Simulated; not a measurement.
**Single-point calculation of La$_{2}$MgSi$_{2}$**

- system: La$_{2}$MgSi$_{2}$ (P4/mbm, 10 atoms in the cell)
- method: DFT LDA, scalar-relativistic, plane waves, PAW, no spin polarisation

The structure derives from a Materials Project entry.

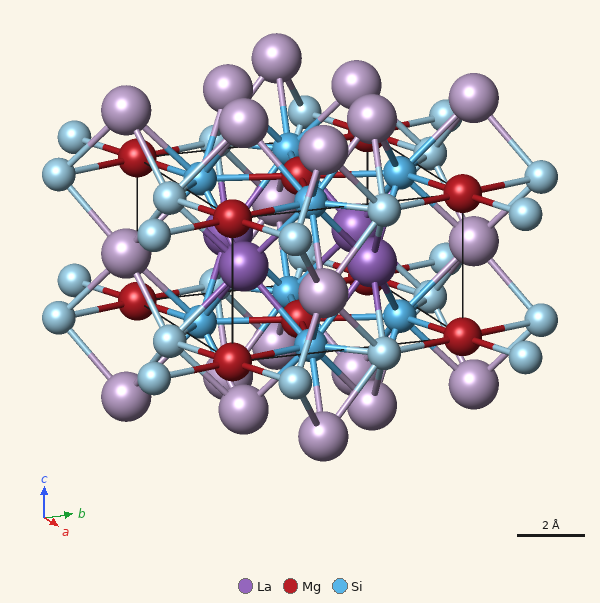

The structure (ball-and-stick view of the cell of the calculation, seen slightly off an axis; neighbours outside the cell are drawn fainter). An atom can appear more than once, as a periodic image. Near neighbours in the periodic cell (some may lie outside the picture): La has 6 Si at 3.15 to 3.19 Å; Mg has 4 Si at 3.04 Å; Si has 6 La at 3.15 to 3.19 Å, 2 Mg at 3.04 Å and 1 Si at 2.40 Å.

**Input file**
```yaml
crystal:
  lattice:
    - [7.53489102, 0.0, 0.0]
    - [0.0, 7.53489102, 0.0]
    - [0.0, 0.0, 4.49019158]
  atoms:
    - { symbol: La, position: [0.68030535, 0.18030535, 0.5] }
    - { symbol: La, position: [0.31969465, 0.81969465, 0.5] }
    - { symbol: La, position: [0.18030535, 0.31969465, 0.5] }
    - { symbol: La, position: [0.81969465, 0.68030535, 0.5] }
    - { symbol: Mg, position: [0.0, 0.0, 0.0] }
    - { symbol: Mg, position: [0.5, 0.5, 0.0] }
    - { symbol: Si, position: [0.11258384, 0.61258384, 0.0] }
    - { symbol: Si, position: [0.88741616, 0.38741616, 0.0] }
    - { symbol: Si, position: [0.61258384, 0.88741616, 0.0] }
    - { symbol: Si, position: [0.38741616, 0.11258384, 0.0] }
basis:
  ecutwfc: 500
  fft_grid_basis: typed
kpoints:
  mp_grid: { grid: [6, 6, 8] }
hamiltonian:
  xc: lda
  pseudopotentials: { kind: paw }
scf:
  occupations: { method: gaussian, width: 0.05 }
output:
  forces: true
  stress: true
  eigenvalues: true
  bader: true
  write_density: true
  volumetric_format: npy
  elf: true
```

Command:
```bash
dft run input.yaml --threads 2 --pin off --max-ram 4096MiB --backend cpu --events-out ev --progress --plain --runs-dir out
```

**The program's output**
```
Engine: dft, aarch64-unknown-linux-gnu
Pseudopotentials: kind: paw
Pseudopotential: La, paw, valence charge 11, recommended cutoff 420 eV (normal), La.paw
Pseudopotential: Mg, paw, valence charge 10, recommended cutoff 420 eV (normal), Mg.paw
Pseudopotential: Si, paw, valence charge 4, recommended cutoff 420 eV (normal), Si.paw
Functional definition: SPW92
  exchange = slater_x
  correlation = pw_c
Crystal: 10 atoms, lattice volume = 254.929 Å³
Basis set: ecut = 500 eV, 6449 PW (Γ)
Bands: 50, of which v1, the nominal top of the filled ones, is band 40 counted from 1 (39 counted from 0)
Symmetry: 16 space group operations
Space group: P4/mbm (ITA 127), of the structure as read, at distance tolerance 6.3e-5 Å
k-points: 50 of 288
Non-local potential: La, projectors of the file, l = 0: 3, l = 1: 2, l = 2: 2, l = 3: 3
Non-local potential: Mg, projectors of the file, l = 0: 3, l = 1: 2, l = 2: 1
Non-local potential: Si, projectors of the file, l = 0: 2, l = 1: 2, l = 2: 2
PAW form: soft (Blöchl's): semilocal exchange-correlation on the pseudo side does not see the compensation charge
PAW frozen core: La, regenerated for the run's functional, and the local potential with it (the file was generated under x = pbe(κ = 0.804, μ = 0.2195149727645171), c = pbe(β = 0.06672455060314922))
PAW frozen core: Mg, regenerated for the run's functional, and the local potential with it (the file was generated under x = pbe(κ = 0.804, μ = 0.2195149727645171), c = pbe(β = 0.06672455060314922))
PAW frozen core: Si, regenerated for the run's functional, and the local potential with it (the file was generated under x = pbe(κ = 0.804, μ = 0.2195149727645171), c = pbe(β = 0.06672455060314922))
PAW one-centre angular grid: La, 590 points (default); XC on 64 Gauss nodes
PAW one-centre angular grid: Mg, 110 points (default); XC on 64 Gauss nodes
PAW one-centre angular grid: Si, 110 points (default); XC on 64 Gauss nodes
Initial density: superposition of atomic densities (neutral atoms: chi_scale 0, normalization atom), corrected by the library's trained network
Initial wavefunctions: pseudopotential atomic-orbital guess
Functional: x = slater, c = lda
SCF iter   1: F=—  HF=-30548.899212 eV  |F-HF|=—  |Δ(HF+E_count)|=         —  Δρ=5.78e-3  dr2=5.89e-2  ethr=1.77e-3  ⟨swp⟩=8.9  Hψ=12296  notcnv=0
preconditioner: auto → Kerker (q_TF=auto, 2.249 Å⁻¹)  [metal: Δε(μ)=0.057 eV  Ē_g=9.934 eV  σ=0.050 eV  W_gap=0.47  n_scr=46 (ndim 8)  ℏωp=17.4 eV  f_vac=0.000  D(μ)=5.09/eV (n_scr^D=38)]
SCF iter   2: F=—  HF=-30548.886590 eV  |F-HF|=—  |Δ(HF+E_count)|=   1.26e-2  Δρ=2.78e-3  dr2=1.58e-2  ethr=7.37e-5  ⟨swp⟩=3.3  Hψ=5353  notcnv=0  defer=214
SCF iter   3: F=—  HF=-30548.882465 eV  |F-HF|=—  |Δ(HF+E_count)|=   4.12e-3  Δρ=6.74e-4  dr2=1.62e-3  ethr=1.98e-5  ⟨swp⟩=3.9  Hψ=4643  notcnv=0  defer=214
SCF iter   4: F=—  HF=-30548.882157 eV  |F-HF|=—  |Δ(HF+E_count)|=   3.08e-4  Δρ=1.65e-4  dr2=1.23e-4  ethr=2.03e-6  ⟨swp⟩=2.0  Hψ=3002  notcnv=0  defer=214
SCF iter   5: F=—  HF=-30548.882119 eV  |F-HF|=—  |Δ(HF+E_count)|=   3.79e-5  Δρ=3.14e-5  dr2=4.22e-6  ethr=1.54e-7  ⟨swp⟩=2.0  Hψ=3889  notcnv=0  defer=214
SCF iter   6: F=—  HF=-30548.882090 eV  |F-HF|=—  |Δ(HF+E_count)|=   2.88e-5  Δρ=9.24e-6  dr2=3.20e-7  ethr=5.27e-9  ⟨swp⟩=2.0  Hψ=4411  notcnv=0  defer=214
SCF iter   7: F=-30548.882090 eV  HF=-30548.882090 eV  |F-HF|=1.14e-8  |Δ(HF+E_count)|=   1.15e-7  Δρ=2.42e-6  dr2=2.77e-8  ethr=1.25e-10  ⟨swp⟩=16.5  Hψ=13521  notcnv=0
SCF 1 converged in 7 iterations: F = -30548.882090 eV  dr2 = 2.77e-8
  greatest PAW one-centre occupation: 1.000 electrons in one spin orbital (limit 2), on the Mg atom at site 5 (counted from 0), in its partial waves of l = 1
SCF converged after 7 iterations
Free energy (F): -30548.882090 eV
Harris-Foulkes:  -30548.882090 eV  (|F-HF|=1.14e-8)
Internal energy: -30548.875890 eV  (E = F + TS)
E sigma→0 (E₀):  -30548.878990 eV
Entropy (-TS):   -0.006199 eV (-0.620 meV/atom)
Fermi energy:    9.130018 eV
--- Per-component energies (eV) ---
  E_band       = -823.412580
  E_kinetic    = 1077.769062
  E_local      = -4740.850327  (includes V_loc(G=0)·N_el)
  E_nonlocal   = 695.679259
  E_hartree    = 1666.303164
  E_xc         = -829.251202
  E_vxc        = -851.678048  (∫ρ·V_xc dr)
  E_paw        = -23461.906714  (= ΣΔE_a)
  E_vpaw       = -336.937633  (= ΣTr[D̂ρ^β])
  E_aug_tail   = 0.000017  (compensation charges beyond the density's cutoff)
  E_ewald      = -4958.548296
  E_core_change = 1.929147  (= ΣΔE_core)
  E_smearing   = -0.006199  (= −TS)
  E_closure    = -0.000000  (closes the sum)
  Σ components = -30548.882090   (vs F -30548.882090, Δ=0.00e0)
--- Forces (eV/Å), atoms counted from 1 ---
  atom   1  La    -0.02295199    -0.02295199     0.00000000
  atom   2  La     0.02295199     0.02295199     0.00000000
  atom   3  La    -0.02295199     0.02295199     0.00000000
  atom   4  La     0.02295199    -0.02295199     0.00000000
  atom   5  Mg     0.00000000     0.00000000     0.00000000
  atom   6  Mg     0.00000000    -0.00000000     0.00000000
  atom   7  Si     0.02755282     0.02755282     0.00000000
  atom   8  Si    -0.02755282    -0.02755282     0.00000000
  atom   9  Si     0.02755282    -0.02755282     0.00000000
  atom  10  Si    -0.02755282     0.02755282     0.00000000
  max |Σ_I F_I| component: 5.90e-17 eV/Å
--- Stress (GPa, compression-positive) ---
       -3.790992       0.000000       0.000000
        0.000000      -3.790992       0.000000
        0.000000       0.000000      -4.546506
  P = ⅓ Tr σ = -4.0428 GPa (-40.428 kbar)
--- Band table (eV; the first three rows and the last of 50) ---
  k-point 0: bands = ["-65.9768", "-65.9768", "-33.4088", "-33.4088", "-33.3993", "-33.3993", "-33.3993", "-33.3993", "-23.3243", "-23.2565", "-23.2565", "-23.2414", "-7.4963", "-7.2359", "-7.1912", "-7.1912", "-7.0402", "-6.9106", "-6.9106", "-6.9012", "-6.8871", "-6.7048", "-6.6437", "-6.6437", "0.2391", "1.4133", "3.2920", "3.2920", "5.7573", "6.2376", "6.5446", "6.5446", "6.5599", "6.7193", "8.2833", "8.3798", "8.5366", "8.5366", "8.7385", "8.9417", "9.1553", "9.1553", "9.4279", "10.0519", "10.4673", "10.5469", "10.5953", "10.5953", "11.0276", "11.0301"]
  k-point 1: bands = ["-65.9768", "-65.9768", "-33.4088", "-33.4088", "-33.3993", "-33.3993", "-33.3993", "-33.3993", "-23.3229", "-23.2553", "-23.2553", "-23.2403", "-7.4836", "-7.2306", "-7.1851", "-7.1851", "-7.0891", "-6.9420", "-6.9420", "-6.9180", "-6.8951", "-6.7025", "-6.6410", "-6.6410", "0.3806", "1.3167", "3.3266", "3.3266", "5.7362", "6.0876", "6.4775", "6.5335", "6.5335", "7.1607", "7.6078", "8.4121", "8.4121", "8.4953", "8.8032", "9.3069", "9.4140", "9.4993", "9.4993", "10.1503", "10.6497", "10.6497", "10.6604", "10.6934", "10.9641", "10.9641"]
  k-point 2: bands = ["-65.9768", "-65.9768", "-33.4089", "-33.4089", "-33.3993", "-33.3993", "-33.3993", "-33.3993", "-23.3194", "-23.2524", "-23.2524", "-23.2374", "-7.4520", "-7.2178", "-7.2016", "-7.1704", "-7.1704", "-7.0162", "-7.0162", "-6.9916", "-6.8816", "-6.6970", "-6.6344", "-6.6344", "0.7390", "1.0913", "3.3770", "3.3770", "5.6682", "5.7682", "6.6198", "6.6198", "6.7457", "6.8578", "7.7841", "8.2730", "8.2983", "8.2983", "8.9845", "9.4590", "9.9569", "10.0145", "10.0145", "10.3765", "10.6854", "10.6854", "10.7067", "10.7432", "10.7432", "10.7720"]
  k-point 49: bands = ["-65.9768", "-65.9768", "-33.4090", "-33.4090", "-33.3993", "-33.3993", "-33.3993", "-33.3993", "-23.2739", "-23.2739", "-23.2487", "-23.2487", "-7.2210", "-7.2210", "-7.1414", "-7.1414", "-7.1237", "-7.1237", "-7.0884", "-7.0884", "-6.9362", "-6.9362", "-6.7099", "-6.7099", "1.0662", "1.0662", "3.1919", "3.1919", "6.7793", "6.7793", "6.7820", "6.7820", "6.9919", "6.9919", "7.4837", "7.4837", "7.9320", "7.9320", "8.3268", "8.3268", "9.7846", "9.7846", "10.6358", "10.6358", "10.7481", "10.7481", "10.9080", "10.9080", "10.9931", "10.9931"]
--- Bader charges: 10 sites ---
  site symbol  charge [e]  shift [e]
     0     La      1.0790     0.0000
     1     La      1.0790     0.0000
     2     La      1.0790     0.0000
     3     La      1.0790     0.0000
     4     Mg      0.8167     0.0000
     5     Mg      0.8167     0.0000
     6     Si     -1.4873     0.0000
     7     Si     -1.4873     0.0000
     8     Si     -1.4873     0.0000
     9     Si     -1.4873     0.0000
  estimated error of the sums over rays = 6.4e-4 e
```

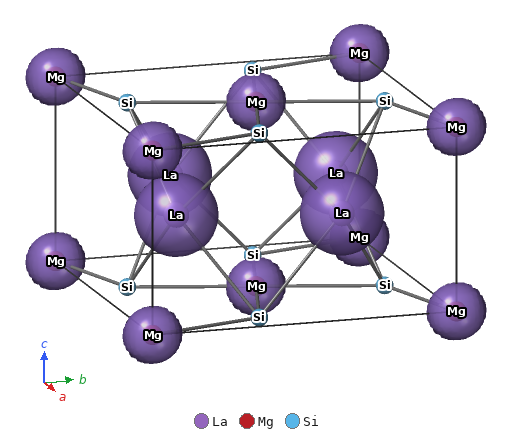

Isosurface of the valence pseudo-density at 0.8 e/Å³ (purple), seen slightly off an axis. Sticks mark near contacts. The outline is the cell set on symmetry axes. At this value the density breaks into separate islands; it holds about 45 % of the electrons treated as valence (semicore included). It is pinched off along the Si–Si (2.40 Å), Mg–Si (3.04 Å), La–Si (3.15 Å) and La–Si (3.19 Å) contacts. On the grid the lowest density along these lines, outside the cores, is 0.46 e/Å³ (Si–Si, 2.40 Å), 0.12 e/Å³ (Mg–Si, 3.04 Å), 0.19 e/Å³ (La–Si, 3.15 Å) and 0.18 e/Å³ (La–Si, 3.19 Å). The fields are those of the smooth PAW valence density.

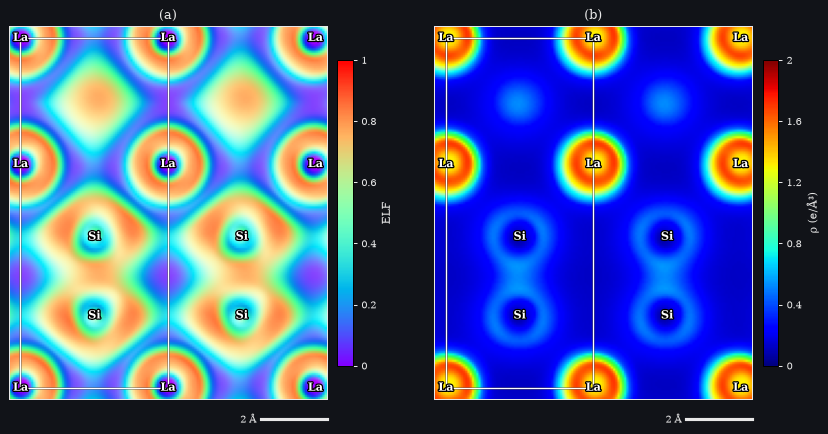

(a) electron localisation function; (b) valence charge density (pseudo) on the (110) plane of the conventional cell. The section cuts through La and Si sites. Si–Si (2.40 Å): the density is about 0.46 e/Å³ at the midpoint, a local maximum along the line; the ELF peaks at about 0.80 between the atoms, as expected for localised, shared-pair bonding. La–Si (3.15 Å): ρ at the midpoint is about 0.19 e/Å³; the ELF peaks at about 0.80 in the valence shell of Si, 1.0 Å from its nucleus, and drops to about 0.20 between the two atoms; no shared pair; the contact is polar. Away from the nuclei the density in this plane falls to 0.07 e/Å³ at its lowest. The strong features right at La lie inside the PAW spheres (semicore, d or f shells) and say nothing about bonding.

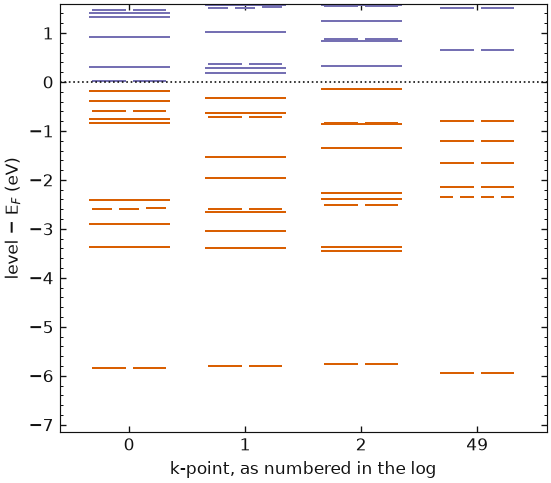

Kohn–Sham levels near the Fermi level (dotted) at the few k-points that the log prints; levels within 0.02 eV of each other stand side by side. The system is metallic on the full mesh.

**Summary**

```json
{"quantity": "outcome", "value": "converged"}
{"quantity": "space group (tolerance 0.01 Å)", "value": "P4/mbm (127)"}
{"quantity": "electrons treated", "value": "80"}
{"quantity": "free energy", "value": "−30548.8821 eV"}
{"quantity": "Fermi energy", "value": "9.130 eV"}
{"quantity": "gap on the k-point mesh", "value": "none (metallic)"}
{"quantity": "pressure", "value": "−4.04 GPa"}
{"quantity": "largest force (length of the vector)", "value": "0.039 eV/Å"}
{"quantity": "hardware", "value": "2 threads of Arm Neoverse N1, 98 GiB of memory available, shared host"}
{"quantity": "wall time", "value": "2.2 min (CPU time 4.4 min)"}
{"quantity": "peak memory", "value": "0.92 GiB"}
```
